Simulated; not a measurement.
**Phonons of BaTi2Bi2O (P4/mmm)**

The plan: relax BaTi2Bi2O (P4/mmm), check its phonons, and, if the lattice is stable, compute its Eliashberg function and ρ(T).

Calculated with an electronic-structure code; DFT PBEsol, scalar-relativistic, plane waves, PAW; PAW set soft_1.

### 1. The starting structure

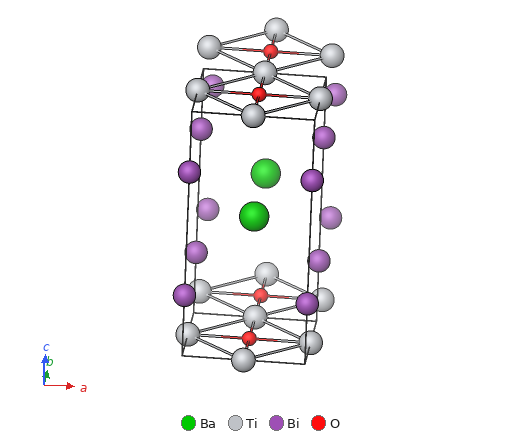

The cell as given, slightly off an axis (barium green, titanium light grey, bismuth purple, oxygen red). 1×2×1 cells are drawn. Some periodic images of atoms are drawn too.

### 2. Relaxing cell and atoms

The structure is brought to rest under this functional.

input.yaml reads:

```yaml
crystal:
  lattice:
    - [4.115314, 0.0, 0.0]
    - [0.0, 4.115314, 0.0]
    - [0.0, 0.0, 8.707278]
  atoms:
    - { symbol: Ba, position: [0.5, 0.5, 0.5] }
    - { symbol: Ti, position: [0.0, 0.5, 0.0] }
    - { symbol: Ti, position: [0.5, 0.0, 0.0] }
    - { symbol: Bi, position: [0.0, 0.0, 0.247564] }
    - { symbol: Bi, position: [0.0, 0.0, 0.752436] }
    - { symbol: O, position: [0.5, 0.5, 0.0] }
kpoints:
  mp_grid: { grid: [6, 6, 4] }
hamiltonian:
  xc: pbesol
  pseudopotentials: { kind: paw, paw: { folder: soft_1 }, xc_functional: pbe }
scf:
  occupations: { method: gaussian, width: 0.1 }
output:
  forces: true
  stress: true
  eigenvalues: true
relax:
  adjacent_minimum: "off"
  f_tol: 0.005
  max_steps: 80
  cell: { stress_tol: 0.05 }
```

The run is started by

```bash
$ dft run input.yaml --threads 8 --pin off --max-ram 20480MiB --backend cpu --events-out ev --progress --plain --runs-dir out
```

Numbers of over 12 decimals in the logs are rounded to 6 here.

The program printed:

```text
Engine: dft, aarch64-unknown-linux-gnu
Pseudopotentials: kind: paw
Pseudopotential: Ba, paw, valence charge 10, recommended cutoff 420 eV (normal), soft_1/Ba.paw
Pseudopotential: Ti, paw, valence charge 12, recommended cutoff 420 eV (normal), soft_1/Ti.paw
Pseudopotential: Bi, paw, valence charge 15, recommended cutoff 420 eV (normal), soft_1/Bi.paw
Pseudopotential: O, paw, valence charge 6, recommended cutoff 420 eV (normal), soft_1/O.paw
Functional definition: PBEsol
  exchange = pbesol_x
  correlation = pbesol_c
Crystal: 6 atoms, lattice volume = 147.465 Å³
Basis set: ecut = 420 eV, 2869 PW (Γ), exchange–correlation on 60×60×120 points (8 copies of the dense FFT grid, shifted against one another)
Bands: 42, of which v1, the nominal top of the filled ones, is band 35 counted from 1 (34 counted from 0)
Symmetry: 16 space group operations
Space group: P4/mmm (ITA 123), of the structure as read, at distance tolerance 5.3e-5 Å
k-points: 30 of 144
Non-local potential: Ba, projectors of the file, l = 0: 3, l = 1: 2, l = 2: 2, l = 3: 2
Non-local potential: Ti, projectors of the file, l = 0: 3, l = 1: 2, l = 2: 3, l = 3: 1
Non-local potential: Bi, projectors of the file, l = 0: 2, l = 1: 2, l = 2: 2, l = 3: 1
Non-local potential: O, projectors of the file, l = 0: 2, l = 1: 2, l = 2: 1
PAW form: soft (Blöchl's): semilocal exchange-correlation on the pseudo side does not see the compensation charge
PAW frozen core: Ba, regenerated for the run's functional, and the local potential with it (the file was generated under x = pbe(κ = 0.804, μ = 0.219515), c = pbe(β = 0.066725))
PAW frozen core: Ti, regenerated for the run's functional, and the local potential with it (the file was generated under x = pbe(κ = 0.804, μ = 0.219515), c = pbe(β = 0.066725))
PAW frozen core: Bi, regenerated for the run's functional, and the local potential with it (the file was generated under x = pbe(κ = 0.804, μ = 0.219515), c = pbe(β = 0.066725))
PAW frozen core: O, regenerated for the run's functional, and the local potential with it (the file was generated under x = pbe(κ = 0.804, μ = 0.219515), c = pbe(β = 0.066725))
PAW one-centre angular grid: Ba, 194 points (default); XC on 64 Gauss nodes
PAW one-centre angular grid: Ti, 590 points (default); XC on 64 Gauss nodes
PAW one-centre angular grid: Bi, 590 points (default); XC on 64 Gauss nodes
PAW one-centre angular grid: O, 110 points (default); XC on 64 Gauss nodes
Initial density: superposition of atomic densities (chi_scale 0.1, normalization cell, long waves kept (reshape's long-wave potential 0.33 eV rms))
Initial wavefunctions: pseudopotential atomic-orbital guess
Functional: x = pbesol(κ = 0.804, μ = 0.123457), c = pbesol(β = 0.046)
SCF iter   1: F=—  HF=-35875.538628 eV  |F-HF|=—  |Δ(HF+E_count)|=         —  Δρ=1.24e-1  dr2=1.29e2  ethr=3.10e-3  ⟨swp⟩=11.6  Hψ=6496  notcnv=0
preconditioner: auto → Kerker (q_TF=auto, 2.410 Å⁻¹)  [metal: Δε(μ)=0.019 eV  Ē_g=13.892 eV  σ=0.100 eV  W_gap=0.11  n_scr=38 (ndim 8)  ℏωp=22.1 eV  f_vac=0.000  D(μ)=2.06/eV (n_scr^D=8)]
SCF iter   2: F=—  HF=-35867.397200 eV  |F-HF|=—  |Δ(HF+E_count)|=    8.14e0  Δρ=3.86e-2  dr2=1.97e1  ethr=3.10e-3  ⟨swp⟩=5.5  Hψ=3292  notcnv=0  defer=45
SCF iter   3: F=—  HF=-35865.880400 eV  |F-HF|=—  |Δ(HF+E_count)|=    1.52e0  Δρ=2.10e-2  dr2=1.29e0  ethr=3.10e-3  ⟨swp⟩=4.6  Hψ=2273  notcnv=0  defer=41
SCF iter   4: F=—  HF=-35865.569404 eV  |F-HF|=—  |Δ(HF+E_count)|=   3.11e-1  Δρ=1.06e-2  dr2=3.95e-1  ethr=1.84e-3  ⟨swp⟩=4.7  Hψ=2314  notcnv=0  defer=41
SCF iter   5: F=—  HF=-35865.526117 eV  |F-HF|=—  |Δ(HF+E_count)|=   4.33e-2  Δρ=3.25e-3  dr2=3.58e-2  ethr=5.64e-4  ⟨swp⟩=2.5  Hψ=1920  notcnv=0  defer=40
SCF iter   6: F=—  HF=-35865.523365 eV  |F-HF|=—  |Δ(HF+E_count)|=   2.75e-3  Δρ=1.16e-3  dr2=4.39e-3  ethr=5.11e-5  ⟨swp⟩=2.1  Hψ=1429  notcnv=0  defer=40
SCF iter   7: F=—  HF=-35865.522914 eV  |F-HF|=—  |Δ(HF+E_count)|=   4.51e-4  Δρ=2.86e-4  dr2=3.60e-4  ethr=6.27e-6  ⟨swp⟩=2.1  Hψ=1722  notcnv=0  defer=40
SCF iter   8: F=—  HF=-35865.522925 eV  |F-HF|=—  |Δ(HF+E_count)|=   1.12e-5  Δρ=1.16e-4  dr2=3.92e-5  ethr=5.15e-7  ⟨swp⟩=2.0  Hψ=1457  notcnv=0  defer=40
SCF iter   9: F=—  HF=-35865.522904 eV  |F-HF|=—  |Δ(HF+E_count)|=   2.10e-5  Δρ=5.60e-5  dr2=1.03e-5  ethr=5.61e-8  ⟨swp⟩=2.0  Hψ=1561  notcnv=0  defer=41
SCF iter  10: F=—  HF=-35865.522904 eV  |F-HF|=—  |Δ(HF+E_count)|=   3.52e-7  Δρ=1.52e-5  dr2=1.13e-6  ethr=1.47e-8  ⟨swp⟩=2.1  Hψ=1628  notcnv=0  defer=41
SCF iter  11: F=-35865.522904 eV  HF=-35865.522904 eV  |F-HF|=3.03e-8  |Δ(HF+E_count)|=   1.00e-8  Δρ=4.75e-6  dr2=5.08e-8  ethr=1.43e-10  ⟨swp⟩=11.7  Hψ=7455  notcnv=0
SCF 1 converged in 11 iterations: F = -35865.522904 eV  dr2 = 5.08e-8
  greatest PAW one-centre occupation: 0.998 electrons in one spin orbital (limit 2), on the Ti atom at site 2 (counted from 0), in its partial waves of l = 0
relax step   1: F+E_penalty+E_count = -35865.52290365 eV  Δ(F+E_penalty+E_count) = +0.000e0 eV  max|allowed force component| = 1.992e-1 eV/Å  Δτ_max = 0.0000 Å  P = -3.884 GPa  Ω = 147.465 Å³  (11 SCF iters, dr2 threshold 1.00e-7 eV, accepted)
Crystal: 6 atoms, lattice volume = 137.981 Å³
Basis set: ecut = 420 eV, 2733 PW (Γ), exchange–correlation on 60×60×120 points (8 copies of the dense FFT grid, shifted against one another)
Initial density: handed on by an earlier stage of this run
Initial wavefunctions: those handed on with the density
iter 1 solved again at ethr=1.74e-4 eV; its pass at ethr=3.10e-3 eV (dr2=1.22e-1 eV) is discarded
SCF iter   1: F=—  HF=-35865.629861 eV  |F-HF|=—  |Δ(HF+E_count)|=         —  Δρ=4.04e-3  dr2=1.23e-1  ethr=1.74e-4  ⟨swp⟩=1.0  Hψ=6129  notcnv=0
preconditioner: auto → Kerker (q_TF=auto, 2.437 Å⁻¹)  [metal: Δε(μ)=0.038 eV  Ē_g=14.253 eV  σ=0.100 eV  W_gap=0.21  n_scr=38 (ndim 8)  ℏωp=22.8 eV  f_vac=0.000  D(μ)=3.39/eV (n_scr^D=16)]
SCF iter   2: F=—  HF=-35865.620507 eV  |F-HF|=—  |Δ(HF+E_count)|=   9.35e-3  Δρ=2.28e-3  dr2=4.73e-2  ethr=1.74e-4  ⟨swp⟩=1.0  Hψ=1260  notcnv=0
SCF iter   3: F=—  HF=-35865.613777 eV  |F-HF|=—  |Δ(HF+E_count)|=   6.73e-3  Δρ=7.88e-4  dr2=2.95e-3  ethr=6.75e-5  ⟨swp⟩=2.0  Hψ=1398  notcnv=0
SCF iter   4: F=—  HF=-35865.613227 eV  |F-HF|=—  |Δ(HF+E_count)|=   5.50e-4  Δρ=3.50e-4  dr2=2.68e-4  ethr=4.21e-6  ⟨swp⟩=2.0  Hψ=1574  notcnv=0
SCF iter   5: F=—  HF=-35865.613222 eV  |F-HF|=—  |Δ(HF+E_count)|=   4.84e-6  Δρ=1.02e-4  dr2=2.72e-5  ethr=3.83e-7  ⟨swp⟩=2.0  Hψ=1727  notcnv=0
SCF iter   6: F=—  HF=-35865.613221 eV  |F-HF|=—  |Δ(HF+E_count)|=   1.04e-6  Δρ=2.48e-5  dr2=2.00e-6  ethr=3.89e-8  ⟨swp⟩=2.0  Hψ=1622  notcnv=0
SCF iter   7: F=-35865.613221 eV  HF=-35865.613221 eV  |F-HF|=1.42e-7  |Δ(HF+E_count)|=   8.88e-8  Δρ=1.02e-5  dr2=3.59e-7  ethr=8.57e-10  ⟨swp⟩=6.2  Hψ=4818  notcnv=0
SCF 2 converged in 7 iterations: F = -35865.613221 eV  dr2 = 3.59e-7
relax step   2: F+E_penalty+E_count = -35865.61322073 eV  Δ(F+E_penalty+E_count) = -9.032e-2 eV  max|allowed force component| = 2.933e-1 eV/Å  Δτ_max = 0.0016 Å  P = +0.853 GPa  Ω = 137.981 Å³  energy of the carried Pulay correction = +4.223e-3 eV  (7 SCF iters, dr2 threshold 6.00e-7 eV, accepted)
Crystal: 6 atoms, lattice volume = 139.176 Å³
Basis set: ecut = 420 eV, 2725 PW (Γ), exchange–correlation on 60×60×120 points (8 copies of the dense FFT grid, shifted against one another)
iter 1 solved again at ethr=1.56e-5 eV; its pass at ethr=3.10e-3 eV (dr2=1.09e-2 eV) is discarded
SCF iter   1: F=—  HF=-35865.625691 eV  |F-HF|=—  |Δ(HF+E_count)|=         —  Δρ=1.82e-3  dr2=1.07e-2  ethr=1.56e-5  ⟨swp⟩=1.2  Hψ=5880  notcnv=0
preconditioner: auto → Kerker (q_TF=auto, 2.433 Å⁻¹)  [metal: Δε(μ)=0.018 eV  Ē_g=14.275 eV  σ=0.100 eV  W_gap=0.10  n_scr=38 (ndim 8)  ℏωp=22.7 eV  f_vac=0.000  D(μ)=3.77/eV (n_scr^D=28)]
SCF iter   2: F=—  HF=-35865.624977 eV  |F-HF|=—  |Δ(HF+E_count)|=   7.14e-4  Δρ=8.50e-4  dr2=2.53e-3  ethr=1.53e-5  ⟨swp⟩=1.5  Hψ=1277  notcnv=0
SCF iter   3: F=—  HF=-35865.624750 eV  |F-HF|=—  |Δ(HF+E_count)|=   2.27e-4  Δρ=1.92e-4  dr2=1.00e-4  ethr=3.61e-6  ⟨swp⟩=1.5  Hψ=1286  notcnv=0
SCF iter   4: F=—  HF=-35865.624774 eV  |F-HF|=—  |Δ(HF+E_count)|=   2.40e-5  Δρ=6.75e-5  dr2=1.01e-5  ethr=1.43e-7  ⟨swp⟩=2.0  Hψ=1573  notcnv=0
SCF iter   5: F=—  HF=-35865.624773 eV  |F-HF|=—  |Δ(HF+E_count)|=   1.14e-6  Δρ=2.06e-5  dr2=1.50e-6  ethr=1.45e-8  ⟨swp⟩=2.0  Hψ=1731  notcnv=0
SCF iter   6: F=-35865.624773 eV  HF=-35865.624773 eV  |F-HF|=7.44e-8  |Δ(HF+E_count)|=   5.83e-8  Δρ=8.15e-6  dr2=1.88e-7  ethr=8.57e-10  ⟨swp⟩=5.7  Hψ=4559  notcnv=0
SCF 3 converged in 6 iterations: F = -35865.624773 eV  dr2 = 1.88e-7
relax step   3: F+E_penalty+E_count = -35865.62477314 eV  Δ(F+E_penalty+E_count) = -1.155e-2 eV  max|allowed force component| = 8.268e-2 eV/Å  Δτ_max = 0.0284 Å  P = -0.122 GPa  Ω = 139.176 Å³  energy of the carried Pulay correction = +3.676e-3 eV  (6 SCF iters, dr2 threshold 6.00e-7 eV, accepted)
[...]
relax step   4: F+E_penalty+E_count = -35865.62573147 eV  Δ(F+E_penalty+E_count) = -9.583e-4 eV  max|allowed force component| = 9.471e-4 eV/Å  Δτ_max = 0.0120 Å  P = -0.081 GPa  Ω = 139.436 Å³  energy of the carried Pulay correction = +3.557e-3 eV  (6 SCF iters, dr2 threshold 4.27e-7 eV, accepted)
[...]
relax step   5: F+E_penalty+E_count = -35865.62584134 eV  Δ(F+E_penalty+E_count) = -1.099e-4 eV  max|allowed force component| = 1.189e-3 eV/Å  Δτ_max = 0.0001 Å  P = +0.003 GPa  Ω = 139.305 Å³  energy of the carried Pulay correction = +3.617e-3 eV  (6 SCF iters, dr2 threshold 2.90e-8 eV, accepted)
Initial wavefunctions: pseudopotential atomic-orbital guess (no wavefunctions were taken with the density)
iter 1 solved again at ethr=7.98e-6 eV; its pass at ethr=3.10e-3 eV (dr2=5.58e-3 eV) is discarded
SCF iter   1: F=—  HF=-35865.622901 eV  |F-HF|=—  |Δ(HF+E_count)|=         —  Δρ=1.28e-4  dr2=3.23e-6  ethr=7.98e-6  ⟨swp⟩=2.2  Hψ=6849  notcnv=0
eigensolver tolerance schedule: the retry pair's looser diagonalisation over-reported the residual by 1728.68 of it (diagonalisation noise at an unbounded share of the residual, at the tolerance the schedule requests for it); recorded, not acted on — ethr = c·dr2/N_el stays at c = 1.0e-1
SCF iter   2: F=—  HF=-35865.622946 eV  |F-HF|=—  |Δ(HF+E_count)|=   4.58e-5  Δρ=6.33e-5  dr2=7.67e-7  ethr=4.61e-9  ⟨swp⟩=2.8  Hψ=2628  notcnv=0
SCF iter   3: F=—  HF=-35865.622948 eV  |F-HF|=—  |Δ(HF+E_count)|=   1.04e-6  Δρ=1.25e-5  dr2=3.29e-8  ethr=1.10e-9  ⟨swp⟩=2.0  Hψ=1553  notcnv=0
SCF iter   4: F=—  HF=-35865.622948 eV  |F-HF|=—  |Δ(HF+E_count)|=   3.93e-8  Δρ=9.09e-7  dr2=1.67e-9  ethr=4.70e-11  ⟨swp⟩=2.0  Hψ=1762  notcnv=0
SCF iter   5: F=—  HF=-35865.622948 eV  |F-HF|=—  |Δ(HF+E_count)|=  2.18e-11  Δρ=2.14e-7  dr2=1.84e-10  ethr=2.38e-12  ⟨swp⟩=2.0  Hψ=1674  notcnv=0
SCF iter   6: F=-35865.622948 eV  HF=-35865.622948 eV  |F-HF|=2.91e-11  |Δ(HF+E_count)|=  2.18e-11  Δρ=9.58e-8  dr2=2.00e-11  ethr=1.00e-12  ⟨swp⟩=4.7  Hψ=4479  notcnv=0
SCF 6 converged in 6 iterations: F = -35865.622948 eV  dr2 = 2.00e-11
relax step   6: F+E_penalty+E_count = -35865.62294756 eV  Δ(F+E_penalty+E_count) = +2.894e-3 eV  max|allowed force component| = 1.184e-3 eV/Å  Δτ_max = 0.0000 Å  P = -0.023 GPa  Ω = 139.305 Å³  stress off target by 2.47e-2 GPa  SCF on the basis re-selected at this cell (its energy is not comparable with the rows above)  (6 SCF iters)
basis re-selected at this cell: Δ(F+E_penalty+E_count) = +2.894e-3 eV, ΔP = -0.026 GPa vs the last step (what re-selecting the basis moved, of the pressure what is left beyond the Pulay correction that the steps carried, after the strain that the cell walked since its last selection, with what the two solves' SCF thresholds leave and, on support functions, any second-order correction that the steps lacked; it is no m [...]
SCF converged after 6 iterations
Free energy (F): -35865.622948 eV
Harris-Foulkes:  -35865.622948 eV  (|F-HF|=2.91e-11)
Internal energy: -35865.604907 eV  (E = F + TS)
E sigma→0 (E₀):  -35865.613927 eV
Entropy (-TS):   -0.018040 eV (-3.007 meV/atom)
Fermi energy:    11.994457 eV
--- Per-component energies (eV) ---
  E_band       = -528.180549
  E_kinetic    = 1406.640120
  E_local      = -6699.255076  (includes V_loc(G=0)·N_el)
  E_nonlocal   = 1091.881065
  E_hartree    = 2737.846238
  E_xc         = -798.759363
  E_vxc        = -771.805144  (∫ρ·V_xc dr)
  E_paw        = -28325.599208  (= ΣΔE_a)
  E_vpaw       = -1031.335035  (= ΣTr[D̂ρ^β])
  E_aug_tail   = 0.001010  (compensation charges beyond the density's cutoff)
  E_ewald      = -5279.004777
  E_core_change = 0.645083  (= ΣΔE_core)
  E_smearing   = -0.018040  (= −TS)
  E_closure    = 0.000000  (closes the sum)
  Σ components = -35865.622948   (vs F -35865.622948, Δ=0.00e0)
--- Forces (eV/Å), atoms counted from 1 ---
  atom   1  Ba     0.00000000     0.00000000     0.00000000
  atom   2  Ti     0.00000000    -0.00000000     0.00000000
  atom   3  Ti    -0.00000000     0.00000000     0.00000000
  atom   4  Bi     0.00000000     0.00000000     0.00118362
  atom   5  Bi     0.00000000     0.00000000    -0.00118362
  atom   6  O      0.00000000     0.00000000     0.00000000
  max |Σ_I F_I| component: 2.17e-19 eV/Å
--- Stress (GPa, compression-positive) ---
       -0.024690       0.000000       0.000000
        0.000000      -0.024690       0.000000
        0.000000       0.000000      -0.019670
  P = ⅓ Tr σ = -0.0230 GPa (-0.230 kbar)
--- Band table (eV; the first three rows and the last of 30) ---
  k-point 0: bands = [... 31 lower, 10.4183, 10.6485, 11.6220, 11.8958, 12.2795, 12.2795, 12.8286, 13.1651, ... 3 higher]
  k-point 1: bands = [... 31 lower, 10.1335, 10.4183, 11.5650, 11.9551, 12.0090, 12.0090, 12.7140, 13.1917, ... 3 higher]
  k-point 2: bands = [... 31 lower, 10.1993, 10.4183, 11.5867, 11.7898, 11.7898, 12.0343, 12.5830, 13.1999, ... 3 higher]
  k-point 29: bands = [... 31 lower, 9.5790, 9.5790, 10.1753, 11.7629, 11.7629, 13.3279, 13.3279, 13.4780, ... 3 higher]
--- Relaxed structure (5 steps of the walk, 5 accepted, 1 SCFs on fresh bases) ---
  F+E_penalty+E_count = -35865.62294756 eV   max|allowed force component| = 1.184e-3 eV/Å   (the final SCF, on the basis selected at the relaxed cell)
  cell:  # Å, volume = 139.3051 Å³
    - [4.049744, 0, 0.0]
    - [0, 4.049744, 0.0]
    - [0.0, 0.0, 8.493993]
  atoms:
    - { symbol: Ba, position: [0.500000, 0.500000, 0.500000] }
    - { symbol: Ti, position: [0, 0.500000, 0] }
    - { symbol: Ti, position: [0.500000, 0, 0] }
    - { symbol: Bi, position: [0, 0, 0.249280] }
    - { symbol: Bi, position: [0, 0, 0.750720] }
    - { symbol: O, position: [0.500000, 0.500000, 0] }
```

Run time: 13 s. Hardware: 8 threads of Arm Neoverse V1, shared host; peak memory 0.76 GiB; 91 s of CPU time.

This run has no spin polarisation, although Ti can carry a moment.

The steps of the relaxation:

| step | energy less that of the first step (eV) | largest force component (eV/Å) | pressure (GPa) | volume (Å³) |
| --- | --- | --- | --- | --- |
| 1 | 0.0000 | 0.1992 | -3.88 | 147.46 |
| 2 | -0.0903 | 0.2933 | 0.85 | 137.98 |
| 3 | -0.1019 | 0.0827 | -0.12 | 139.18 |
| 4 | -0.1028 | 0.0009 | -0.08 | 139.44 |
| 5 | -0.1029 | 0.0012 | 0.00 | 139.31 |
| 6* | -0.1000 | 0.0012 | -0.02 | 139.31 |

Relaxation steps marked * repeat the geometry before them on a plane-wave basis chosen anew for their cell, so energy and pressure can jump there.

Forces are held to the 16 operations that the run works with; a distortion that breaks them can't arise in this run.

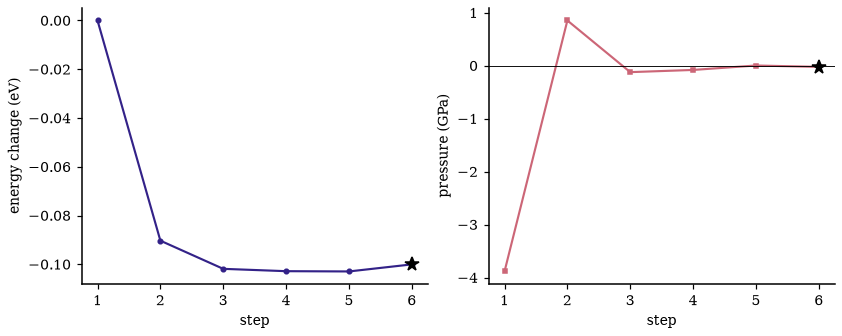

Energy and pressure along the relaxation. Stars mark steps on a basis chosen anew.

| conventional cell, symmetrised | before | after | change |
| --- | --- | --- | --- |
| a (Å) | 4.115 | 4.050 | -1.6 % |
| b (Å) | 4.115 | 4.050 | -1.6 % |
| c (Å) | 8.707 | 8.494 | -2.4 % |
| volume (Å³/atom) | 24.58 | 23.22 | -5.5 % |

The atoms that moved most (Å, as changes of fractional coordinates times the final cell):

| atom | dx | dy | dz | length |
| --- | --- | --- | --- | --- |
| Bi5 | 0.000 | 0.000 | -0.015 | 0.015 |
| Bi4 | 0.000 | 0.000 | 0.015 | 0.015 |

Final coordinates:

```xyz
6
Lattice="4.0497 0.0000 0.0000 0.0000 4.0497 0.0000 0.0000 0.0000 8.4940" Properties=species:S:1:pos:R:3 pbc="T T T"
Ba    2.0249    2.0249    4.2470
Ti    0.0000    2.0249    0.0000
Ti    2.0249    0.0000    0.0000
Bi    0.0000    0.0000    2.1174
Bi    0.0000    0.0000    6.3766
O     2.0249    2.0249    0.0000
```

Numbers from this step:

```
pressure          : -0.02302 GPa
volume per atom   : 23.22 Å³/atom
metallic on mesh  : yes
gap on the k-mesh : 0 eV
```

The largest force is now 0.0012 eV/Å and the largest stress component 0.025 GPa.

### 3. Relaxing tightly for phonons

Phonons are second derivatives about the minimum, so the remaining forces must be small: the thresholds are tightened.

input.yaml, the sections that differ from step 2:

```yaml
crystal:
  lattice:
    - [4.0497441361, 0.0, 0.0]
    - [0.0, 4.0497441361, 0.0]
    - [0.0, 0.0, 8.493993051]
  atoms:
    - { symbol: Ba, position: [0.5, 0.5, 0.5] }
    - { symbol: Ti, position: [0.0, 0.5, 0.0] }
    - { symbol: Ti, position: [0.5, 0.0, 0.0] }
    - { symbol: Bi, position: [0.0, 0.0, 0.2492798339] }
    - { symbol: Bi, position: [0.0, 0.0, 0.7507201661] }
    - { symbol: O, position: [0.5, 0.5, 0.0] }
kpoints:
  mp_grid: { grid: [8, 8, 3] }
scf:
  occupations: { method: methfessel_paxton, width: 0.2 }
relax:
  adjacent_minimum: "off"
  f_tol: 0.001
  max_steps: 60
  cell: { stress_tol: 0.01 }
# hamiltonian, output: as in step 2
```

The program printed:

```text
[the first part of the log is left out]
  E_closure    = 0.000000  (closes the sum)
  Σ components = -35865.616455   (vs F -35865.616455, Δ=0.00e0)
--- Forces (eV/Å), atoms counted from 1 ---
  atom   1  Ba    -0.00000000    -0.00000000     0.00000000
  atom   2  Ti     0.00000000    -0.00000000    -0.00000000
  atom   3  Ti    -0.00000000     0.00000000     0.00000000
  atom   4  Bi    -0.00000000     0.00000000     0.00002817
  atom   5  Bi     0.00000000     0.00000000    -0.00002817
[...]
--- Band table (eV; the first three rows and the last of 30) ---
[...]
--- Relaxed structure (4 steps of the walk, 4 accepted, 1 SCFs on fresh bases) ---
[...]
cell:  # Å, volume = 139.1645 Å³
    - [4.052375, 0, 0.0]
    - [0, 4.052375, 0.0]
    - [0.0, 0.0, 8.474407]
  atoms:
    - { symbol: Ba, position: [0.500000, 0.500000, 0.5] }
    - { symbol: Ti, position: [0, 0.500000, 0] }
    - { symbol: Ti, position: [0.500000, 0, 0] }
    - { symbol: Bi, position: [0, 0, 0.249808] }
    - { symbol: Bi, position: [0, 0, 0.750192] }
    - { symbol: O, position: [0.500000, 0.500000, 0] }
[key lines of the parts left out:]
P = ⅓ Tr σ = -0.0011 GPa (-0.011 kbar)
```

It took 10 s on 8 threads; peak memory 0.74 GiB; 73 s of CPU time.

Relaxation path:

| step | energy less that of the first step (eV) | largest force component (eV/Å) | pressure (GPa) | volume (Å³) |
| --- | --- | --- | --- | --- |
| 1 | 0.0000 | 0.0235 | 0.01 | 139.31 |
| 2 | -0.0002 | 0.0261 | 0.01 | 139.10 |
| 3 | -0.0003 | 0.0024 | 0.00 | 139.17 |
| 4 | -0.0003 | 0.0000 | 0.00 | 139.16 |
| 5 | -0.0002 | 0.0000 | 0.00 | 139.16 |

The log counts 1 steps on a newly chosen plane-wave basis, not all of them marked here; energy and pressure can jump at such steps.

| conventional cell, symmetrised | before | after | change |
| --- | --- | --- | --- |
| a (Å) | 4.050 | 4.052 | +0.1 % |
| b (Å) | 4.050 | 4.052 | +0.1 % |
| c (Å) | 8.494 | 8.474 | -0.2 % |
| volume (Å³/atom) | 23.22 | 23.19 | -0.1 % |

Final coordinates:

```xyz
6
Lattice="4.0524 0.0000 0.0000 0.0000 4.0524 0.0000 0.0000 0.0000 8.4744" Properties=species:S:1:pos:R:3 pbc="T T T"
Ba    2.0262    2.0262    4.2372
Ti    0.0000    2.0262    0.0000
Ti    2.0262    0.0000    0.0000
Bi    0.0000    0.0000    2.1170
Bi    0.0000    0.0000    6.3574
O     2.0262    2.0262    0.0000
```

Numbers from this step:

- pressure: -0.001086 GPa
- volume per atom: 23.19 Å³/atom

The largest force is now 2.8e-5 eV/Å and the largest stress component 0.0031 GPa, small enough for phonons.

(Continued in part 2 of 2.)

[Logs are printed without paths, hosts, clocks, repeated set-up lines and the standing remarks that a program may print on its own settings, such as how far it seeks lower states.]

[Hosts, paths, dates, database ids (printed as entryN), source tags and the programs' standing remarks are cut or masked in the printed files.]
